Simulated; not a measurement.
Geometry relaxation of Ti (part 1 of 2)

System: Ti (14 atoms in the cell).
Method: DFT PBE, scalar-relativistic, plane waves, PAW, no spin polarisation.

The structure derives from an entry of the Crystallography Open Database. It belongs to a series of runs on one base structure; here: film's bulk on the substrate's plane, third vector and atoms relaxed. Figures and captions count atoms from 1; the log counts them from 0 in places.

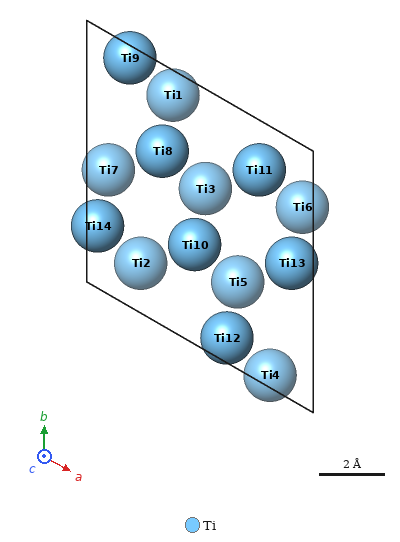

*The input geometry (spheres-only view of the cell of the calculation, along the c axis; atoms are numbered from 1 in the order of the input).*

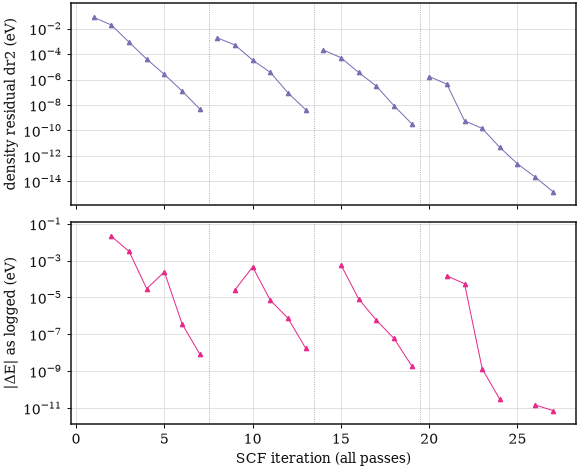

*Convergence of the self-consistent field: density residual dr2 and size of the energy change against the SCF iteration. The dotted lines part the SCF passes of the relaxation: geometry steps, rejected trials and re-solves on a re-selected basis.*

The passes take 7, 6, 6 and 8 iterations.

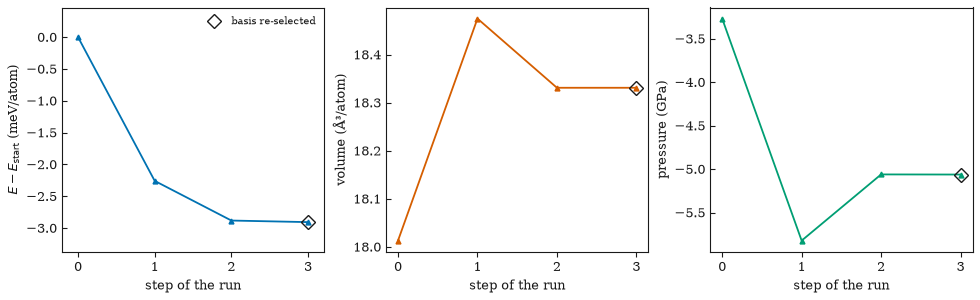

*Progress of the relaxation, step by step (the first geometry is step 0 here and step 1 in the log).*

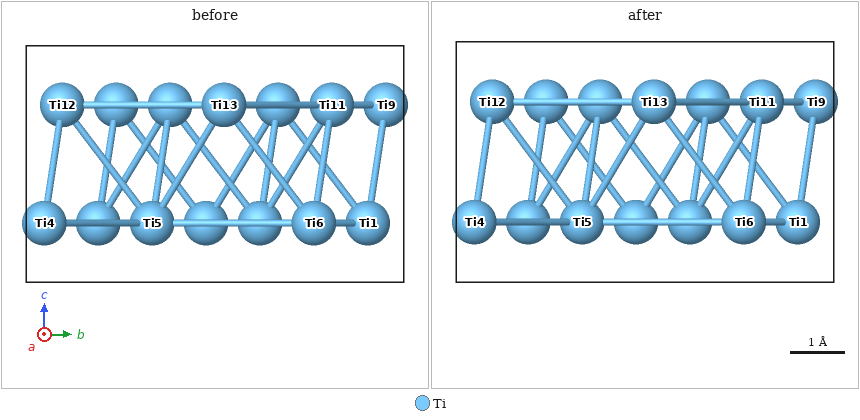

*Before (left) and after (right) the relaxation, at one scale (ball-and-stick view of the cell of the calculation, along the a axis).*

The atoms keep their places relative to the cell (all moves are under 0.005 Å). The volume changes by +1.8 %, with a = b stay at 8.125 Å, c 4.411 → 4.489 Å (+1.8 %). Among the contacts that change: Ti1–Ti12 2.830 → 2.860 Å. The space group stays P6_3/mmc (No. 194). Over 2 geometry steps the energy falls by 2.9 meV per atom. All forces vanish by symmetry, so only the cell relaxes. Pressure: −3.27 GPa at the start and −5.06 GPa at the end. A last SCF at the same geometry on a re-selected plane-wave basis shifts the energy by next to nothing (0.0 meV per atom). (Atoms are counted from 1 in the order of the input.)

These pictures come from the run below.

Input file
```yaml
crystal:
  lattice:
    - [8.1252007332, 0.0, 0.0]
    - [-4.0626003666, 7.0366302458, 0.0]
    - [0.0, 0.0, 4.4107603801]
  atoms:
    - { symbol: Ti, position: [0.380952381, 0.9047619048, 0.25] }
    - { symbol: Ti, position: [0.2380952381, 0.1904761905, 0.25] }
    - { symbol: Ti, position: [0.5238095238, 0.619047619, 0.25] }
    - { symbol: Ti, position: [0.8095238095, 0.0476190476, 0.25] }
    - { symbol: Ti, position: [0.6666666667, 0.3333333333, 0.25] }
    - { symbol: Ti, position: [0.9523809524, 0.7619047619, 0.25] }
    - { symbol: Ti, position: [0.0952380952, 0.4761904762, 0.25] }
    - { symbol: Ti, position: [0.3333333333, 0.6666666667, 0.75] }
    - { symbol: Ti, position: [0.1904761905, 0.9523809524, 0.75] }
    - { symbol: Ti, position: [0.4761904762, 0.380952381, 0.75] }
    - { symbol: Ti, position: [0.7619047619, 0.8095238095, 0.75] }
    - { symbol: Ti, position: [0.619047619, 0.0952380952, 0.75] }
    - { symbol: Ti, position: [0.9047619048, 0.5238095238, 0.75] }
    - { symbol: Ti, position: [0.0476190476, 0.2380952381, 0.75] }
basis:
  ecutwfc: 420
kpoints:
  mp_grid: { grid: [6, 6, 8] }
hamiltonian:
  xc: pbe
scf:
  occupations: { method: gaussian, width: 0.1 }
output:
  forces: true
  stress: true
  eigenvalues: true
relax:
  adjacent_minimum: "off"
  f_tol: 0.01
  max_steps: 50
  cell: { fix: [a, b, gamma], stress_tol: 0.1 }
```

Launch command:
```bash
dft run input.yaml --threads 8 --pin off --max-ram 20480MiB --backend cpu --events-out ev --progress --plain --runs-dir out
```

The program's output
```
Engine: dft, x86_64-unknown-linux-gnu
Pseudopotentials: kind: paw
Pseudopotential: Ti, paw, valence charge 12, recommended cutoff 420 eV (normal), Ti.paw
Functional definition: PBE
  parameter kappa = 0.804
  parameter beta = 0.06672455060314922
  exchange = pbe_x(kappa = kappa, mu = beta*pi^2/3)
  correlation = pbe_c(beta = beta)
Crystal: 14 atoms, lattice volume = 252.181 Å³
Basis set: ecut = 420 eV, 4953 PW (Γ), exchange–correlation on 120×120×60 points (8 copies of the dense FFT grid, shifted against one another)
Bands: 101, of which v1, the nominal top of the filled ones, is band 84 counted from 1 (83 counted from 0)
Symmetry: 84 space group operations
Space group: P63/mmc (ITA 194), of the structure as read, at distance tolerance 6.3e-5 Å
k-points: 40 of 288
Non-local potential: Ti, projectors of the file, l = 0: 3, l = 1: 2, l = 2: 3, l = 3: 1
PAW form: soft (Blöchl's): semilocal exchange-correlation on the pseudo side does not see the compensation charge
PAW one-centre angular grid: Ti, 590 points (default); XC on 64 Gauss nodes
Initial density: superposition of atomic densities (neutral atoms: chi_scale 0, normalization atom), corrected by the library's trained network
Initial wavefunctions: pseudopotential atomic-orbital guess
Functional: x = pbe(κ = 0.804, μ = 0.2195149727645171), c = pbe(β = 0.06672455060314922)
SCF iter   1: F=—  HF=-34994.805066 eV  |F-HF|=—  |Δ(HF+E_count)|=         —  Δρ=6.87e-3  dr2=7.66e-2  ethr=1.77e-3  ⟨swp⟩=7.1  Hψ=16248  notcnv=0
preconditioner: auto → Kerker (q_TF=auto, 2.550 Å⁻¹)  [metal: Δε(μ)=0.027 eV  Ē_g=2.324 eV  σ=0.100 eV  W_gap=0.15  n_scr=68 (ndim 8)  ℏωp=17.5 eV  f_vac=0.000  D(μ)=13.19/eV (n_scr^D=124)]
SCF iter   2: F=—  HF=-34994.784210 eV  |F-HF|=—  |Δ(HF+E_count)|=   2.09e-2  Δρ=3.22e-3  dr2=1.91e-2  ethr=4.56e-5  ⟨swp⟩=2.2  Hψ=6171  notcnv=0  defer=3
SCF iter   3: F=—  HF=-34994.781037 eV  |F-HF|=—  |Δ(HF+E_count)|=   3.17e-3  Δρ=6.25e-4  dr2=8.62e-4  ethr=1.14e-5  ⟨swp⟩=2.0  Hψ=4965  notcnv=0  defer=3
SCF iter   4: F=—  HF=-34994.781007 eV  |F-HF|=—  |Δ(HF+E_count)|=   3.00e-5  Δρ=1.23e-4  dr2=4.01e-5  ethr=5.13e-7  ⟨swp⟩=2.0  Hψ=4838  notcnv=0  defer=3
SCF iter   5: F=—  HF=-34994.780762 eV  |F-HF|=—  |Δ(HF+E_count)|=   2.46e-4  Δρ=3.51e-5  dr2=2.49e-6  ethr=2.39e-8  ⟨swp⟩=2.1  Hψ=5134  notcnv=0  defer=3
SCF iter   6: F=—  HF=-34994.780761 eV  |F-HF|=—  |Δ(HF+E_count)|=   3.73e-7  Δρ=8.03e-6  dr2=1.27e-7  ethr=1.48e-9  ⟨swp⟩=3.0  Hψ=7891  notcnv=0  defer=4
SCF iter   7: F=-34994.780761 eV  HF=-34994.780761 eV  |F-HF|=3.20e-10  |Δ(HF+E_count)|=   8.52e-9  Δρ=1.51e-6  dr2=4.87e-9  ethr=5.95e-11  ⟨swp⟩=8.1  Hψ=13256  notcnv=0
SCF 1 converged in 7 iterations: F = -34994.780761 eV  dr2 = 4.87e-9
  greatest PAW one-centre occupation: 0.999 electrons in one spin orbital (limit 2), on the Ti atom at site 13 (counted from 0), in its partial waves of l = 0
relax step   1: F+E_penalty+E_count = -34994.78076136 eV  Δ(F+E_penalty+E_count) = +0.000e0 eV  max|allowed force component| = 1.267e-17 eV/Å  Δτ_max = 0.0000 Å  P = -3.269 GPa  Ω = 252.181 Å³  fix = [a, b, gamma]  reactions: a -6.381, b -6.381 GPa  (7 SCF iters, dr2 threshold 1.00e-7 eV, accepted)
Crystal: 14 atoms, lattice volume = 258.648 Å³
Basis set: ecut = 420 eV, 5073 PW (Γ), exchange–correlation on 120×120×60 points (8 copies of the dense FFT grid, shifted against one another)
Initial density: handed on by an earlier stage of this run
Initial wavefunctions: those handed on with the density
iter 1 solved again at ethr=1.08e-6 eV; its pass at ethr=3.10e-3 eV (dr2=1.82e-3 eV) is discarded
SCF iter   1: F=—  HF=-34994.812828 eV  |F-HF|=—  |Δ(HF+E_count)|=         —  Δρ=1.14e-3  dr2=1.87e-3  ethr=1.08e-6  ⟨swp⟩=3.8  Hψ=24038  notcnv=0
preconditioner: auto → Kerker (q_TF=auto, 2.539 Å⁻¹)  [metal: Δε(μ)=0.011 eV  Ē_g=2.250 eV  σ=0.100 eV  W_gap=0.06  n_scr=68 (ndim 8)  ℏωp=17.3 eV  f_vac=0.000  D(μ)=13.97/eV (n_scr^D=130)]
SCF iter   2: F=—  HF=-34994.812854 eV  |F-HF|=—  |Δ(HF+E_count)|=   2.60e-5  Δρ=6.28e-4  dr2=5.14e-4  ethr=1.08e-6  ⟨swp⟩=2.0  Hψ=4961  notcnv=0
SCF iter   3: F=—  HF=-34994.812395 eV  |F-HF|=—  |Δ(HF+E_count)|=   4.59e-4  Δρ=1.12e-4  dr2=3.35e-5  ethr=3.06e-7  ⟨swp⟩=2.0  Hψ=4977  notcnv=0
SCF iter   4: F=—  HF=-34994.812388 eV  |F-HF|=—  |Δ(HF+E_count)|=   7.02e-6  Δρ=3.43e-5  dr2=3.66e-6  ethr=2.00e-8  ⟨swp⟩=2.0  Hψ=4933  notcnv=0
iter 5 did not close the SCF: its close was put off for the readings that it lacked (scf_convergence_deferred on its scf_iter line)
SCF iter   5: F=-34994.812388 eV  HF=-34994.812388 eV  |F-HF|=4.45e-8  |Δ(HF+E_count)|=   7.50e-7  Δρ=7.10e-6  dr2=9.02e-8  ethr=2.18e-9  ⟨swp⟩=2.0  Hψ=5109  notcnv=0
SCF iter   6: F=-34994.812388 eV  HF=-34994.812388 eV  |F-HF|=1.72e-9  |Δ(HF+E_count)|=   1.77e-8  Δρ=1.29e-6  dr2=4.26e-9  ethr=5.37e-11  ⟨swp⟩=1.7  Hψ=12418  notcnv=0
SCF 2 converged in 6 iterations: F = -34994.812388 eV  dr2 = 4.26e-9
relax step   2: F+E_penalty+E_count = -34994.81238765 eV  Δ(F+E_penalty+E_count) = -3.163e-2 eV  max|allowed force component| = 1.008e-17 eV/Å  Δτ_max = 0.0000 Å  P = -5.823 GPa  Ω = 258.648 Å³  energy of the carried Pulay correction = -5.654e-4 eV  fix = [a, b, gamma]  reactions: a -8.066, b -8.066 GPa  (6 SCF iters, dr2 threshold 1.40e-6 eV, accepted)
Crystal: 14 atoms, lattice volume = 256.633 Å³
Basis set: ecut = 420 eV, 5049 PW (Γ), exchange–correlation on 120×120×60 points (8 copies of the dense FFT grid, shifted against one another)
iter 1 solved again at ethr=1.12e-7 eV; its pass at ethr=3.10e-3 eV (dr2=1.89e-4 eV) is discarded
SCF iter   1: F=—  HF=-34994.821699 eV  |F-HF|=—  |Δ(HF+E_count)|=         —  Δρ=3.57e-4  dr2=2.09e-4  ethr=1.12e-7  ⟨swp⟩=4.0  Hψ=22309  notcnv=0
preconditioner: auto → Kerker (q_TF=auto, 2.542 Å⁻¹)  [metal: Δε(μ)=0.051 eV  Ē_g=2.271 eV  σ=0.100 eV  W_gap=0.27  n_scr=68 (ndim 8)  ℏωp=17.3 eV  f_vac=0.000  D(μ)=13.70/eV (n_scr^D=130)]
SCF iter   2: F=—  HF=-34994.821104 eV  |F-HF|=—  |Δ(HF+E_count)|=   5.95e-4  Δρ=1.91e-4  dr2=5.21e-5  ethr=1.12e-7  ⟨swp⟩=2.0  Hψ=4992  notcnv=0
SCF iter   3: F=—  HF=-34994.821112 eV  |F-HF|=—  |Δ(HF+E_count)|=   8.43e-6  Δρ=3.77e-5  dr2=3.61e-6  ethr=3.10e-8  ⟨swp⟩=2.0  Hψ=4997  notcnv=0
iter 4 did not close the SCF: its close was put off for the readings that it lacked (scf_convergence_deferred on its scf_iter line)
SCF iter   4: F=-34994.821112 eV  HF=-34994.821112 eV  |F-HF|=9.63e-8  |Δ(HF+E_count)|=   5.92e-7  Δρ=1.01e-5  dr2=3.10e-7  ethr=2.15e-9  ⟨swp⟩=2.0  Hψ=4850  notcnv=0
iter 5 did not close the SCF: its close was put off for the readings that it lacked (scf_convergence_deferred on its scf_iter line)
SCF iter   5: F=-34994.821112 eV  HF=-34994.821112 eV  |F-HF|=4.30e-9  |Δ(HF+E_count)|=   6.03e-8  Δρ=2.16e-6  dr2=8.94e-9  ethr=1.84e-10  ⟨swp⟩=2.0  Hψ=5102  notcnv=0
SCF iter   6: F=-34994.821112 eV  HF=-34994.821112 eV  |F-HF|=6.55e-11  |Δ(HF+E_count)|=   1.99e-9  Δρ=3.88e-7  dr2=3.47e-10  ethr=5.32e-12  ⟨swp⟩=1.0  Hψ=12556  notcnv=0
the search or the solves at the SCF's close seem to have found levels that the self-consistency loop had missed (the run counts 4). By its estimate they hold under 1e-12 electrons; where the run keeps them, the occupations were computed again with them
SCF 3 converged in 6 iterations: F = -34994.821112 eV  dr2 = 3.47e-10
relax step   3: F+E_penalty+E_count = -34994.82111174 eV  Δ(F+E_penalty+E_count) = -8.724e-3 eV  max|allowed force component| = 1.034e-17 eV/Å  Δτ_max = 0.0000 Å  P = -5.061 GPa  Ω = 256.633 Å³  energy of the carried Pulay correction = -3.907e-4 eV  fix = [a, b, gamma]  reactions: a -7.583, b -7.583 GPa  (6 SCF iters, dr2 threshold 1.40e-6 eV, accepted)
Basis set: ecut = 420 eV, 5049 PW (Γ), exchange–correlation on 120×120×64 points (8 copies of the dense FFT grid, shifted against one another)
Initial wavefunctions: pseudopotential atomic-orbital guess (no wavefunctions were taken with the density)
iter 1 solved again at ethr=1.87e-7 eV; its pass at ethr=3.10e-3 eV (dr2=3.15e-4 eV) is discarded
SCF iter   1: F=—  HF=-34994.821253 eV  |F-HF|=—  |Δ(HF+E_count)|=         —  Δρ=1.75e-4  dr2=1.70e-6  ethr=1.87e-7  ⟨swp⟩=3.5  Hψ=25043  notcnv=0
preconditioner: auto → Kerker (q_TF=auto, 2.542 Å⁻¹)  [metal: Δε(μ)=0.050 eV  Ē_g=2.269 eV  σ=0.100 eV  W_gap=0.27  n_scr=68 (ndim 8)  ℏωp=17.3 eV  f_vac=0.000  D(μ)=13.74/eV (n_scr^D=130)]
SCF iter   2: F=—  HF=-34994.821402 eV  |F-HF|=—  |Δ(HF+E_count)|=   1.49e-4  Δρ=8.87e-5  dr2=4.36e-7  ethr=1.01e-9  ⟨swp⟩=2.1  Hψ=5236  notcnv=0
SCF iter   3: F=—  HF=-34994.821458 eV  |F-HF|=—  |Δ(HF+E_count)|=   5.60e-5  Δρ=7.71e-7  dr2=5.70e-10  ethr=2.60e-10  ⟨swp⟩=1.4  Hψ=4107  notcnv=0
iter 4 did not close the SCF: its close was put off for the readings that it lacked (scf_convergence_deferred on its scf_iter line)
SCF iter   4: F=-34994.821458 eV  HF=-34994.821458 eV  |F-HF|=1.46e-11  |Δ(HF+E_count)|=   1.36e-9  Δρ=3.05e-7  dr2=1.44e-10  ethr=1.00e-12  ⟨swp⟩=3.2  Hψ=7826  notcnv=0  defer=1
iter 5 did not close the SCF: its close was put off for the readings that it lacked (scf_convergence_deferred on its scf_iter line)
SCF iter   5: F=-34994.821458 eV  HF=-34994.821458 eV  |F-HF|=7.28e-12  |Δ(HF+E_count)|=  2.91e-11  Δρ=4.80e-8  dr2=4.62e-12  ethr=1.00e-12  ⟨swp⟩=1.0  Hψ=4035  notcnv=0  defer=1
iter 6 did not close the SCF: its close was put off for the readings that it lacked (scf_convergence_deferred on its scf_iter line)
SCF iter   6: F=-34994.821458 eV  HF=-34994.821458 eV  |F-HF|=0.00e0  |Δ(HF+E_count)|=    0.00e0  Δρ=1.40e-8  dr2=2.35e-13  ethr=1.00e-12  ⟨swp⟩=1.0  Hψ=4035  notcnv=0  defer=1
iter 7 did not close the SCF: its close was put off for the readings that it lacked (scf_convergence_deferred on its scf_iter line)
SCF iter   7: F=-34994.821458 eV  HF=-34994.821458 eV  |F-HF|=0.00e0  |Δ(HF+E_count)|=  1.46e-11  Δρ=3.27e-9  dr2=2.19e-14  ethr=1.00e-12  ⟨swp⟩=1.0  Hψ=4035  notcnv=0  defer=1
SCF iter   8: F=-34994.821458 eV  HF=-34994.821458 eV  |F-HF|=2.91e-11  |Δ(HF+E_count)|=  7.28e-12  Δρ=8.33e-10  dr2=1.58e-15  ethr=1.00e-12  ⟨swp⟩=1.2  Hψ=8326  notcnv=0
SCF 4 converged in 8 iterations: F = -34994.821458 eV  dr2 = 1.58e-15
```

Run time: the PBE cell relaxation behind this (14 atoms in its input) needed 89 s on 8 threads of Intel Xeon at 2.5 GHz (Skylake/Cascade Lake), with a peak memory of 2 GiB. The host was shared, so the time is rough. The program was a development build.
